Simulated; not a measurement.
# C₃H₉NO: a spread of methods and bases

Aim: run C₃H₉NO under a spread of inputs, and see what each costs and gives.

Computed with an electronic-structure code, Gaussian basis. Level: the settings change from run to run.

**1. The geometry**

An earlier PBE0-D4 in a triple-zeta def2 set relaxation fixed the geometry.

14 atoms, charge 0, spin multiplicity 1.

Atoms are counted from 1 here; the program's logs count them from 0.

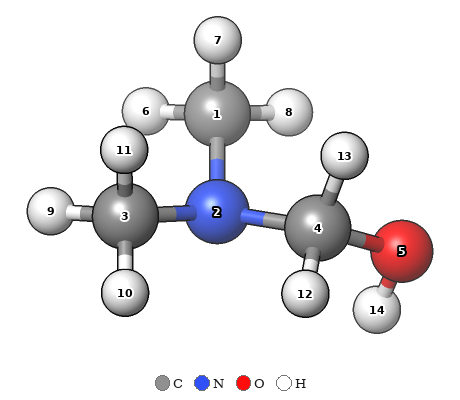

The structure; carbon grey, nitrogen blue, oxygen red, hydrogen white; atoms are numbered from 1 in the order of the file.

Coordinates:

```xyz
14

C    -0.65125    1.24399    0.05661
N    -0.29243   -0.15338    0.16301
C     0.36511   -0.44527    1.41396
C     0.46593   -0.60784   -0.97294
O    -0.31569   -0.63951   -2.13378
H    -1.36504    1.50468    0.84105
H     0.22427    1.91050    0.15223
H    -1.11740    1.42818   -0.91118
H    -0.28963   -0.17142    2.24411
H     0.57569   -1.51473    1.48661
H     1.31559    0.10244    1.54334
H     0.86571   -1.60071   -0.72569
H     1.31538    0.05384   -1.21215
H    -1.10922   -1.13986   -1.91651
```

**2. revPBE/aug-cc-pVTZ**

Options: high accuracy, the search for lower states set to off.

File in.yaml:

```yaml
crystal:
  periodic: [false, false, false]
  atoms:
    - {symbol: C, position_ang: [-0.651254, 1.243993, 0.056612]}
    - {symbol: N, position_ang: [-0.292429, -0.153385, 0.163014]}
    - {symbol: C, position_ang: [0.365107, -0.445269, 1.413961]}
    - {symbol: C, position_ang: [0.465932, -0.607841, -0.972937]}
    - {symbol: O, position_ang: [-0.315694, -0.639507, -2.133784]}
    - {symbol: H, position_ang: [-1.365044, 1.504677, 0.841053]}
    - {symbol: H, position_ang: [0.224272, 1.910496, 0.152234]}
    - {symbol: H, position_ang: [-1.117404, 1.428176, -0.911176]}
    - {symbol: H, position_ang: [-0.289629, -0.171417, 2.244115]}
    - {symbol: H, position_ang: [0.575693, -1.514732, 1.486608]}
    - {symbol: H, position_ang: [1.315589, 0.102438, 1.543343]}
    - {symbol: H, position_ang: [0.865707, -1.600709, -0.725690]}
    - {symbol: H, position_ang: [1.315376, 0.053839, -1.212149]}
    - {symbol: H, position_ang: [-1.109221, -1.139860, -1.916506]}
basis:
  gaussian: {orbitals: aug-cc-pVTZ}
hamiltonian: {xc: {name: revPBE}}
accuracy: high
scf: {lower_state_search: off}
```

The run is started by

```bash
> dft run in.yaml --threads 4 --pin off --events-out ev --progress --plain --max-ram 10444MiB
```

The program printed:

```text
Functional definition: revPBE
  name "revPBE"
  cite "Zhang & Yang, Phys. Rev. Lett. 80, 890 (1998) doi:10.1103/PhysRevLett.80.890"
  cite "Perdew, Burke & Ernzerhof, Phys. Rev. Lett. 77, 3865 (1996) doi:10.1103/PhysRevLett.77.3865"
  parameter kappa = 1.245
  parameter beta = 0.06672455060314922
  exchange = pbe_x(kappa = kappa, mu = beta*pi^2/3)
  correlation = pbe_c(beta = beta)
these checks for a lower state are left out or cut short: stability, starts, cluster_reference, orbital_swaps, neighbouring_geometries, increment
6639 factors; integrals over basis functions are off by at most 2.9e-9 eV
mean field evaluation 1: about -6777.8537 eV, gradient 8.7e1 eV
mean field evaluation 2: about -6692.4610 eV, gradient 1.9e2 eV
mean field evaluation 4: about -6794.4299 eV, gradient 1.5e1 eV
mean field evaluation 8: about -6794.8479 eV, gradient 3.1e-1 eV
mean field evaluation 16: about -6794.8419 eV, gradient 2.2e-4 eV
mean field -6794.84186579 eV, -249.7058328584 hartree, gradient 3.7e-8 eV, S^2 0.000000; 0 other end points of the search recorded, 0 dependent functions left out
reference -6794.84187464 eV, -249.7058331838 hartree; 21, 21 occupied and 416, 416 virtual orbitals, 6639 factors
Total energy: -6794.84187464 eV, -249.7058331838 hartree
Checks for a lower state left out: stability, starts, cluster_reference, orbital_swaps, neighbouring_geometries, increment
```

Wall time 42 s (4 threads of Intel Xeon Platinum 8259CL at 2.50GHz, shared host); peak memory 5.6 GiB.

**3. B2PLYP/cc-pVDZ**

Set apart from the defaults: a grid of angular degree 23, high accuracy, the search for lower states set to light.

Changes to in.yaml since step 2:

```diff
@@ -18,5 +18,5 @@
 basis:
-  gaussian: {orbitals: aug-cc-pVTZ}
-hamiltonian: {xc: {name: revPBE}}
+  gaussian: {orbitals: cc-pVDZ, final_grid: {core_spheres: 8, valence_spheres: 7, degree: 23}}
+hamiltonian: {xc: {name: B2PLYP}}
 accuracy: high
-scf: {lower_state_search: off}
+scf: {lower_state_search: light}
```

Launched as before.

The program printed (excerpt; [...] marks lines left out):

```text
Functional definition: B2PLYP
  name "B2PLYP"
  cite "Grimme, J. Chem. Phys. 124, 034108 (2006) doi:10.1063/1.2148954"
  cite "Becke, Phys. Rev. A 38, 3098 (1988) doi:10.1103/PhysRevA.38.3098"
  cite "Lee, Yang & Parr, Phys. Rev. B 37, 785 (1988) doi:10.1103/PhysRevB.37.785"
[...]
2887 factors; integrals over basis functions are off by at most 3.6e-9 eV
[...]
mean field -6780.32897712 eV, -249.1724940371 hartree, gradient 1.9e-8 eV, S^2 0.000000; 0 other end points of the search recorded, 0 dependent functions left out
5 core orbitals not correlated: weight in the atoms' cores, before any rotation towards them, 1.000 or more for the frozen orbitals, at most 0.000 for the correlated occupied ones
reference -6780.32899628 eV, -249.1724947411 hartree; 16, 16 occupied and 94, 94 virtual orbitals, 2887 factors
second order -26.15438247 eV of doubles, -0.00000000 eV of singles
Total energy: -6787.39067954 eV, -249.4320068146 hartree
```

Run time: 3 s. Hardware: 4 threads of Intel Xeon Platinum 8259CL at 2.50GHz, shared host.

**4. B97/def2-TZVPD**

Changes to in.yaml since step 3:

```diff
@@ -18,5 +18,4 @@
 basis:
-  gaussian: {orbitals: cc-pVDZ, final_grid: {core_spheres: 8, valence_spheres: 7, degree: 23}}
-hamiltonian: {xc: {name: B2PLYP}}
-accuracy: high
-scf: {lower_state_search: light}
+  gaussian: {orbitals: def2-TZVPD}
+hamiltonian: {xc: {name: B97}}
+output: {forces: true}
```

Launched as before.

The program printed (excerpt; [...] marks lines left out):

```text
Functional definition: B97
  name "B97"
  cite "Becke, J. Chem. Phys. 107, 8554 (1997) doi:10.1063/1.475007"
[...]
      + integral(e_c_pw_opposite_spin*poly(b97_u_opposite, cos0, cos1, cos2))
1344 factors; their error is unknown
[...]
mean field -6794.84415673 eV, -249.7059170490 hartree, gradient 1.5e-5 eV, S^2 0.000000; 0 other end points of the search recorded, 0 dependent functions left out
[...]
reference -6794.84419128 eV, -249.7059183188 hartree; 21, 21 occupied and 248, 248 virtual orbitals, 1344 factors
Total energy: -6794.84419128 eV, -249.7059183188 hartree
Atom 0 at    -0.651254     1.243993     0.056612 Å, force    -0.138207     0.309296    -0.029052 eV/Å
Atom 1 at    -0.292429    -0.153385     0.163014 Å, force    -0.180614    -0.098398     0.030247 eV/Å
Atom 2 at     0.365107    -0.445269     1.413961 Å, force     0.111254    -0.102078     0.304774 eV/Å
[...]
Atom 4 at    -0.315694    -0.639507    -2.133784 Å, force    -0.090175    -0.004081    -0.329030 eV/Å
Atom 5 at    -1.365044     1.504677     0.841053 Å, force    -0.033176     0.024679     0.029673 eV/Å
Atom 6 at     0.224272     1.910496     0.152234 Å, force     0.042036     0.047868     0.004672 eV/Å
Atom 7 at    -1.117404     1.428176    -0.911176 Å, force    -0.030287     0.037832    -0.021382 eV/Å
Atom 8 at    -0.289629    -0.171417     2.244115 Å, force    -0.020759     0.005929     0.046169 eV/Å
Atom 9 at     0.575693    -1.514732     1.486608 Å, force     0.013521    -0.044957     0.019105 eV/Å
Atom 10 at     1.315589     0.102438     1.543343 Å, force     0.055868     0.026238     0.017939 eV/Å
Atom 11 at     0.865707    -1.600709    -0.725690 Å, force     0.023996    -0.038758    -0.020176 eV/Å
Atom 12 at     1.315376     0.053839    -1.212149 Å, force     0.050213     0.024351    -0.019235 eV/Å
Atom 13 at    -1.109221    -1.139860    -1.916506 Å, force    -0.112581    -0.063940    -0.027176 eV/Å
Dipole moment:     0.001239    -0.050499     0.322905 e Å
```

Run time: 8.5 s. Hardware: 4 threads of Intel Xeon Platinum 8259CL at 2.50GHz, shared host; peak memory 0.84 GiB.

Largest force 0.341 eV/Å, dipole 1.57 D.

**5. wPBEh/def2-TZVPP**

Options: unrestricted orbitals, high accuracy.

Changes to in.yaml since step 4:

```diff
@@ -18,4 +18,5 @@
 basis:
-  gaussian: {orbitals: def2-TZVPD}
-hamiltonian: {xc: {name: B97}}
-output: {forces: true}
+  gaussian: {orbitals: def2-TZVPP}
+magnetization: {spin_polarized: true, initial_magnetization: 0}
+hamiltonian: {xc: {name: wPBEh}}
+accuracy: high
```

Same command.

The program printed (excerpt; [...] marks lines left out):

```text
Functional definition: wPBEh
  name "wPBEh"
  cite "Heyd, Scuseria & Ernzerhof, J. Chem. Phys. 118, 8207 (2003) doi:10.1063/1.1564060"
  cite "Krukau, Vydrov, Izmaylov & Scuseria, J. Chem. Phys. 125, 224106 (2006) doi:10.1063/1.2404663"
  cite "Heyd & Scuseria, J. Chem. Phys. 120, 7274 (2004) doi:10.1063/1.1668634"
  cite "Ernzerhof & Perdew, J. Chem. Phys. 109, 3313 (1998) doi:10.1063/1.476928"
  cite "Perdew, Burke & Ernzerhof, Phys. Rev. Lett. 77, 3865 (1996) doi:10.1103/PhysRevLett.77.3865"
  parent pbe
[...]
5174 factors; integrals over basis functions are off by at most 1.2e-8 eV
115 factors; integrals over basis functions are off by at most 1.4e-9 eV
[...]
mean field -6789.91928916 eV, -249.5249315041 hartree, gradient 2.5e-8 eV, S^2 0.000000; 0 other end points of the search recorded, 0 dependent functions left out
reference -6789.91929337 eV, -249.5249316589 hartree; 21, 21 occupied and 260, 260 virtual orbitals, 5174 factors
Total energy: -6789.91929337 eV, -249.5249316589 hartree
```

Run time: 25 s. Hardware: 4 threads of Intel Xeon Platinum 8259CL at 2.50GHz, shared host; peak memory 2.9 GiB.

⟨S²⟩ 0.000.

**6. revPBE/cc-pVTZ**

Set apart from the defaults: multiplicity 3, restricted open-shell orbitals, the search for lower states set to off.

Changes to in.yaml since step 5:

```diff
@@ -18,5 +18,6 @@
 basis:
-  gaussian: {orbitals: def2-TZVPP}
-magnetization: {spin_polarized: true, initial_magnetization: 0}
-hamiltonian: {xc: {name: wPBEh}}
-accuracy: high
+  gaussian: {orbitals: cc-pVTZ}
+magnetization: {spin_polarized: false, initial_magnetization: 2}
+hamiltonian: {xc: {name: revPBE}}
+scf: {lower_state_search: off}
+output: {forces: true}
```

Launched as before.

The program printed (excerpt; [...] marks lines left out):

```text
Functional definition: revPBE
  name "revPBE"
  cite "Zhang & Yang, Phys. Rev. Lett. 80, 890 (1998) doi:10.1103/PhysRevLett.80.890"
  cite "Perdew, Burke & Ernzerhof, Phys. Rev. Lett. 77, 3865 (1996) doi:10.1103/PhysRevLett.77.3865"
[...]
1374 factors; their error is unknown
[...]
mean field -6788.68255867 eV, -249.4794824967 hartree, gradient 1.9e-6 eV, S^2 2.000000; 0 other end points of the search recorded, 0 dependent functions left out
[...]
reference -6788.68262992 eV, -249.4794851151 hartree; 22, 20 occupied and 254, 256 virtual orbitals, 1374 factors
Total energy: -6788.68262992 eV, -249.4794851151 hartree
Atom 0 at    -0.651254     1.243993     0.056612 Å, force    -1.808867     0.542051    -0.461757 eV/Å
Atom 1 at    -0.292429    -0.153385     0.163014 Å, force     3.252999     2.510039     0.456269 eV/Å
[...]
Atom 6 at     0.224272     1.910496     0.152234 Å, force     0.408638    -0.320369     0.134548 eV/Å
Atom 7 at    -1.117404     1.428176    -0.911176 Å, force    -0.097074     0.021710    -0.404408 eV/Å
Atom 8 at    -0.289629    -0.171417     2.244115 Å, force    -0.336202     0.328188     0.304902 eV/Å
Atom 9 at     0.575693    -1.514732     1.486608 Å, force     0.091598    -0.650989    -0.206957 eV/Å
Atom 10 at     1.315589     0.102438     1.543343 Å, force     0.175260     0.413967    -0.408990 eV/Å
Atom 11 at     0.865707    -1.600709    -0.725690 Å, force     0.130059    -0.620014     0.117844 eV/Å
Atom 12 at     1.315376     0.053839    -1.212149 Å, force     0.139812     0.392005     0.529623 eV/Å
Atom 13 at    -1.109221    -1.139860    -1.916506 Å, force    -0.833013    -0.758675     0.138492 eV/Å
Dipole moment:    -0.090376     0.074185     0.180607 e Å
Checks for a lower state left out: stability, starts, cluster_reference, orbital_swaps, neighbouring_geometries, increment
```

Wall time 4.4 s (4 threads of Intel Xeon Platinum 8259CL at 2.50GHz, shared host).

Largest force 4.134 eV/Å, dipole 1.03 D.

**7. RPBE/cc-pVDZ**

Options: coordinates scaled by 1.12, high accuracy.

File in.yaml:

```yaml
crystal:
  periodic: [false, false, false]
  atoms:
    - {symbol: C, position_ang: [-0.729405, 1.393273, 0.063405]}
    - {symbol: N, position_ang: [-0.327520, -0.171791, 0.182576]}
    - {symbol: C, position_ang: [0.408920, -0.498701, 1.583636]}
    - {symbol: C, position_ang: [0.521843, -0.680782, -1.089689]}
    - {symbol: O, position_ang: [-0.353577, -0.716248, -2.389838]}
    - {symbol: H, position_ang: [-1.528849, 1.685239, 0.941980]}
    - {symbol: H, position_ang: [0.251184, 2.139755, 0.170502]}
    - {symbol: H, position_ang: [-1.251493, 1.599557, -1.020517]}
    - {symbol: H, position_ang: [-0.324385, -0.191987, 2.513409]}
    - {symbol: H, position_ang: [0.644777, -1.696500, 1.665001]}
    - {symbol: H, position_ang: [1.473460, 0.114730, 1.728545]}
    - {symbol: H, position_ang: [0.969592, -1.792794, -0.812773]}
    - {symbol: H, position_ang: [1.473221, 0.060300, -1.357607]}
    - {symbol: H, position_ang: [-1.242327, -1.276643, -2.146487]}
basis:
  gaussian: {orbitals: cc-pVDZ}
hamiltonian: {xc: {name: RPBE}}
accuracy: high
output: {forces: true}
```

The command is unchanged.

The program printed (excerpt; [...] marks lines left out):

```text
Functional definition: RPBE
  name "RPBE"
  cite "Hammer, Hansen & Nørskov, Phys. Rev. B 59, 7413 (1999) doi:10.1103/PhysRevB.59.7413"
  cite "Perdew, Burke & Ernzerhof, Phys. Rev. Lett. 77, 3865 (1996) doi:10.1103/PhysRevLett.77.3865"
[...]
2880 factors; integrals over basis functions are off by at most 1.2e-8 eV
[...]
mean field -6791.99716878 eV, -249.6012921715 hartree, gradient 2.5e-8 eV, S^2 0.000000; 0 other end points of the search recorded, 0 dependent functions left out
[...]
reference -6791.99717279 eV, -249.6012923191 hartree; 21, 21 occupied and 94, 94 virtual orbitals, 2880 factors
Total energy: -6791.99717279 eV, -249.6012923191 hartree
Atom 0 at    -0.729405     1.393273     0.063405 Å, force     0.354633     0.082553    -0.017249 eV/Å
Atom 1 at    -0.327520    -0.171791     0.182576 Å, force     1.064752     0.693728    -0.091788 eV/Å
[...]
Atom 4 at    -0.353577    -0.716248    -2.389838 Å, force    -0.690997    -1.194544     3.105802 eV/Å
Atom 5 at    -1.528849     1.685239     0.941980 Å, force     1.786265    -0.831137    -1.878423 eV/Å
Atom 6 at     0.251184     2.139755     0.170502 Å, force    -2.058298    -1.556709    -0.222014 eV/Å
Atom 7 at    -1.251493     1.599557    -1.020517 Å, force     1.224599    -0.703195     2.365106 eV/Å
Atom 8 at    -0.324385    -0.191987     2.513409 Å, force     1.493190    -0.627001    -2.191394 eV/Å
Atom 9 at     0.644777    -1.696500     1.665001 Å, force    -0.594213     2.630525    -0.346237 eV/Å
Atom 10 at     1.473460     0.114730     1.728545 Å, force    -2.227327    -1.288458    -0.301234 eV/Å
Atom 11 at     0.969592    -1.792794    -0.812773 Å, force    -1.120781     2.377681    -0.523766 eV/Å
Atom 12 at     1.473221     0.060300    -1.357607 Å, force    -2.187501    -1.560346     0.340758 eV/Å
Atom 13 at    -1.242327    -1.276643    -2.146487 Å, force     2.769211     1.595844    -0.279161 eV/Å
Dipole moment:     0.004855    -0.058014     0.301742 e Å
```

It took 5.5 s on 4 threads of Intel Xeon Platinum 8259CL at 2.50GHz, shared host.

Largest force 3.399 eV/Å, dipole 1.48 D.

(Continued in part 2 of 2.)
